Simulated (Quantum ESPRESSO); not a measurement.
# ZrO2 (Cubic zirconia): a mode Grüneisen parameter, worked out

Wanted: a fit of frequency against volume for ZrO2 (Cubic zirconia), tested on a run that is left out of it.

Method: DFT LDA, scalar-relativistic, plane waves, GBRV ultrasoft pseudopotentials, in Quantum ESPRESSO 7.5.

The database entry behind the starting cell differs from later determinations by our own check (about 0.5 % short), so it need not match the best structure at ambient conditions.

## 1. Set-up

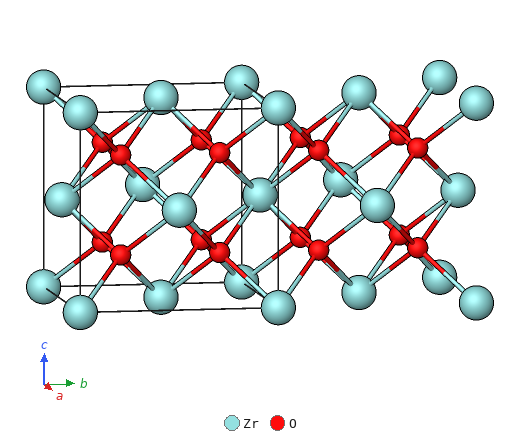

Start, viewed slightly off an axis; zirconium light teal, oxygen red. 1×2×1 cells are drawn. This picture shows the conventional cell, with its axes. Some periodic images of atoms are drawn too.

This is the cell after its relaxation at this level of theory, not the database cell from which that began.

## 2. Runs at several volumes

The relaxed cell is scaled uniformly; in this structure symmetry fixes all atoms, so nothing has to be relaxed anew. Each volume gets a ground state and a response at Γ. The mode followed is the highest one without the macroscopic field, of symmetry T2g; longitudinal polar modes lie higher. Cutoff 55 Ry, k mesh 8×8×8.

From the response at V/V₀ = 0.94:

What it wrote:

```text
[banners, grids, parts of the stress and lines that vanish by symmetry left out]
Program PHONON v.7.5
     Reading xml data from directory:

[...]
Exchange-correlation= PZ
                           (   1   1   0   0   0   0   0)
[...]
kinetic-energy cut-off    =      55.0000  Ry
     charge density cut-off    =     440.0000  Ry
     convergence threshold     =      1.0E-18
[...]
Exchange-correlation= PZ
                           (   1   1   0   0   0   0   0)
[...]
q = (   0.0000000   0.0000000   0.0000000 )
     49 Sym.Ops. (with q -> -q+G )
     G cutoff =  482.9628  (  31283 G-vectors)     FFT grid: ( 45, 45, 45)
     G cutoff =  241.4814  (  11017 G-vectors)  smooth grid: ( 32, 32, 32)
     number of k points=    29
[...]
Mode symmetry, O_h (m-3m)  point group:
[...]
Dielectric constant
[...]
End of electric fields calculation
          Dielectric constant in cartesian axis
          (       5.760209658       0.000000000       0.000000000 )
          (       0.000000000       5.760209658      -0.000000000 )
          (       0.000000000      -0.000000000       5.760209658 )
          Effective charges (d Force / dE) in cartesian axis without acoustic sum rule applied (asr)
           atom    1  Zr    Mean Z*:        5.76647
      Ex  (        5.76647        0.00000        0.00000 )
      Ey  (        0.00000        5.76647        0.00000 )
      Ez  (       -0.00000        0.00000        5.76647 )
           atom    2  O     Mean Z*:       -2.88253
      Ex  (       -2.88253       -0.00000       -0.00000 )
      Ey  (       -0.00000       -2.88253        0.00000 )
      Ez  (       -0.00000        0.00000       -2.88253 )
           atom    3  O     Mean Z*:       -2.88253
      Ex  (       -2.88253       -0.00000       -0.00000 )
      Ey  (       -0.00000       -2.88253        0.00000 )
      Ez  (       -0.00000       -0.00000       -2.88253 )
          Effective charges Sum: Mean:        0.00142
[...]
Effective charges (d Force / dE) in cartesian axis with asr applied:
           atom    1  Zr    Mean Z*:        5.76600
[...]
atom    2  O     Mean Z*:       -2.88300
[...]
atom    3  O     Mean Z*:       -2.88300
[...]
Representation #   1 modes #   1   2   3
[...]
End of self-consistent calculation
     Convergence has been achieved
     Representation #   2 modes #   4   5   6
[...]
End of self-consistent calculation
     Convergence has been achieved
     Representation #   3 modes #   7   8   9
[...]
End of self-consistent calculation
     Convergence has been achieved
[...]
Dielectric constant in cartesian axis
          (       5.760209658       0.000000000       0.000000000 )
          (       0.000000000       5.760209658      -0.000000000 )
          (       0.000000000      -0.000000000       5.760209658 )
          Effective charges (d Force / dE) in cartesian axis without acoustic sum rule applied (asr)
           atom    1  Zr    Mean Z*:        5.76647
      Ex  (        5.76647        0.00000        0.00000 )
      Ey  (        0.00000        5.76647        0.00000 )
      Ez  (       -0.00000        0.00000        5.76647 )
           atom    2  O     Mean Z*:       -2.88253
      Ex  (       -2.88253       -0.00000       -0.00000 )
      Ey  (       -0.00000       -2.88253        0.00000 )
      Ez  (       -0.00000        0.00000       -2.88253 )
           atom    3  O     Mean Z*:       -2.88253
      Ex  (       -2.88253       -0.00000       -0.00000 )
      Ey  (       -0.00000       -2.88253        0.00000 )
      Ez  (       -0.00000       -0.00000       -2.88253 )
          Effective charges Sum: Mean:        0.00142
[...]
Effective charges (d Force / dE) in cartesian axis with asr applied:
           atom    1  Zr    Mean Z*:        5.76600
[...]
atom    2  O     Mean Z*:       -2.88300
[...]
atom    3  O     Mean Z*:       -2.88300
[...]
q = (    0.000000000   0.000000000   0.000000000 )
[...]
freq (    1) =      -0.285973 [THz] =      -9.539039 [cm-1]
     freq (    2) =      -0.285973 [THz] =      -9.539039 [cm-1]
     freq (    3) =      -0.285973 [THz] =      -9.539039 [cm-1]
     freq (    4) =       9.925496 [THz] =     331.078902 [cm-1]
     freq (    5) =       9.925496 [THz] =     331.078902 [cm-1]
     freq (    6) =       9.925496 [THz] =     331.078902 [cm-1]
     freq (    7) =      19.124679 [THz] =     637.930636 [cm-1]
     freq (    8) =      19.124679 [THz] =     637.930636 [cm-1]
     freq (    9) =      19.124679 [THz] =     637.930636 [cm-1]
[...]
Mode symmetry, O_h (m-3m)  point group:
     freq (   1-   3) =         -9.5  [cm-1]   --> T_1u G_15  G_4- I
     freq (   4-   6) =        331.1  [cm-1]   --> T_1u G_15  G_4- I
     freq (   7-   9) =        637.9  [cm-1]   --> T_2g G_25' G_5+ R

   JOB DONE.
```

One volume, V/V₀ = 1, is held back as a test.

| V/V₀ | volume (Å³/atom) | pressure (GPa) | ω (cm⁻¹) |
| --- | --- | --- | --- |
| 0.94 | 9.963 | 18.83 | 637.93 |
| 0.97 | 10.281 | 8.57 | 609.08 |
| 1 | 10.599 | -0.20 | held back |
| 1.03 | 10.917 | -7.71 | 556.11 |
| 1.06 | 11.235 | -14.13 | 531.58 |

## 3. The fit

The mode Grüneisen parameter is γ = −d ln ω / d ln V.

| ln(V/V₀) | ln ω |
| --- | --- |
| -0.0619 | 6.4582 |
| -0.0305 | 6.4119 |
| 0.0296 | 6.3210 |
| 0.0583 | 6.2759 |

A straight line through these points has the slope -1.517, so γ = 1.52; at V/V₀ = 1 it predicts ω = exp(6.3650 + 0.0000) = 581.17 cm⁻¹.

A parabola of pressure against ln V through V/V₀ = 0.97, 1 and 1.03 gives the bulk modulus B = −dP/d ln V = 271 GPa at V₀. With ω₀ from the fitted line the pressure coefficient follows as dω/dP = γ ω₀ / B = 1.52 × 581.2 / 271 = 3.26 cm⁻¹/GPa.

## 4. The run that was held back

What it wrote:

```text
[banners, grids, parts of the stress and lines that vanish by symmetry left out]
[banner, memory and clock lines left out]
Program PHONON v.7.5

[...]
Exchange-correlation= PZ
                           (   1   1   0   0   0   0   0)
[...]
kinetic-energy cut-off    =      55.0000  Ry
     charge density cut-off    =     440.0000  Ry
     convergence threshold     =      1.0E-18
[...]
Exchange-correlation= PZ
                           (   1   1   0   0   0   0   0)
[...]
q = (   0.0000000   0.0000000   0.0000000 )
     49 Sym.Ops. (with q -> -q+G )
     G cutoff =  503.3018  (  33487 G-vectors)     FFT grid: ( 45, 45, 45)
     G cutoff =  251.6509  (  11791 G-vectors)  smooth grid: ( 32, 32, 32)
     number of k points=    29
[...]
Mode symmetry, O_h (m-3m)  point group:
[...]
Dielectric constant
[...]
End of electric fields calculation
          Dielectric constant in cartesian axis
          (       5.803493641      -0.000000000       0.000000000 )
          (       0.000000000       5.803493641       0.000000000 )
          (      -0.000000000      -0.000000000       5.803493641 )
          Effective charges (d Force / dE) in cartesian axis without acoustic sum rule applied (asr)
           atom    1  Zr    Mean Z*:        5.74332
      Ex  (        5.74332        0.00000       -0.00000 )
      Ey  (        0.00000        5.74332        0.00000 )
      Ez  (        0.00000       -0.00000        5.74332 )
           atom    2  O     Mean Z*:       -2.87093
      Ex  (       -2.87093        0.00000        0.00000 )
[...]
(      -0.000000000      -0.000000000       5.803493641 )
          Effective charges (d Force / dE) in cartesian axis without acoustic sum rule applied (asr)
           atom    1  Zr    Mean Z*:        5.74332
      Ex  (        5.74332        0.00000       -0.00000 )
      Ey  (        0.00000        5.74332        0.00000 )
      Ez  (        0.00000       -0.00000        5.74332 )
           atom    2  O     Mean Z*:       -2.87093
      Ex  (       -2.87093        0.00000        0.00000 )
      Ey  (        0.00000       -2.87093       -0.00000 )
      Ez  (       -0.00000       -0.00000       -2.87093 )
           atom    3  O     Mean Z*:       -2.87093
      Ex  (       -2.87093        0.00000        0.00000 )
      Ey  (        0.00000       -2.87093       -0.00000 )
      Ez  (        0.00000       -0.00000       -2.87093 )
          Effective charges Sum: Mean:        0.00147
[...]
Effective charges (d Force / dE) in cartesian axis with asr applied:
           atom    1  Zr    Mean Z*:        5.74283
[...]
atom    2  O     Mean Z*:       -2.87142
[...]
atom    3  O     Mean Z*:       -2.87142
[...]
q = (    0.000000000   0.000000000   0.000000000 )
[...]
freq (    1) =      -0.266560 [THz] =      -8.891500 [cm-1]
     freq (    2) =      -0.266560 [THz] =      -8.891500 [cm-1]
     freq (    3) =      -0.266560 [THz] =      -8.891500 [cm-1]
     freq (    4) =       7.915501 [THz] =     264.032708 [cm-1]
     freq (    5) =       7.915501 [THz] =     264.032708 [cm-1]
     freq (    6) =       7.915501 [THz] =     264.032708 [cm-1]
     freq (    7) =      17.442011 [THz] =     581.802872 [cm-1]
     freq (    8) =      17.442011 [THz] =     581.802872 [cm-1]
     freq (    9) =      17.442011 [THz] =     581.802872 [cm-1]
[...]
Mode symmetry, O_h (m-3m)  point group:
     freq (   1-   3) =         -8.9  [cm-1]   --> T_1u G_15  G_4- I
     freq (   4-   6) =        264.0  [cm-1]   --> T_1u G_15  G_4- I
     freq (   7-   9) =        581.8  [cm-1]   --> T_2g G_25' G_5+ R
```

It gives 581.80 cm⁻¹ against the predicted 581.17 cm⁻¹, a miss of 0.6 cm⁻¹.

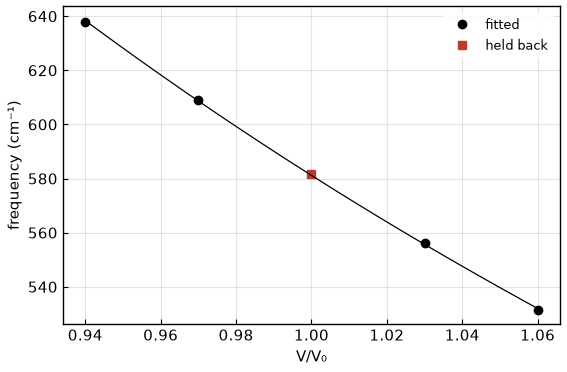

Frequency against volume, with the power-law fit.

## 5. Outcome

| Quantity | Value |
| --- | --- |
| mode Grüneisen parameter | 1.517 |
| bulk modulus | 271 GPa |
| pressure coefficient | 3.26 cm⁻¹/GPa |

**Reading.** The highest optical mode of ZrO2 (Cubic zirconia) without the LO-TO term stiffens by 3.26 cm⁻¹ a GPa near the relaxed volume, with γ = 1.52. The power law meets all 5 runs within 0.11 %; between neighbouring volumes γ runs from 1.47 to 1.57. Such a coefficient turns a measured shift of this mode into a hydrostatic stress; uniaxial or biaxial stress splits the mode and needs deformation potentials. These are harmonic values at zero temperature for the structure held cubic, which a run at Γ can't show to be stable; the bulk modulus rests on three points.

Wall times in the study that this comes from, which may hold more runs than are used here (LDA, ZrO2, 3 atoms, k-mesh 8×8×8, cutoff 55 Ry), all on 4 MPI ranks of AMD EPYC 7B13 (Zen 3), shared host:

| program | run | runs | wall time |
| --- | --- | --- | --- |
| Quantum ESPRESSO's pw.x | SCF | 5 | 6.4 to 7.1 s each |
| Quantum ESPRESSO's ph.x | phonons by linear response | 5 | 78 to 98 s each |

Each time is that of one step. Some steps read the files of earlier runs, which need not all be listed here.

[Host names and launcher messages were left out of these logs when they were recorded.]

[Logs are printed without paths, hosts, clocks, repeated set-up lines and the standing remarks that a program may print on its own settings, such as how far it seeks lower states.]

[Hosts, paths, dates, database ids (printed as entryN), source tags and the programs' standing remarks are cut or masked in the printed files.]
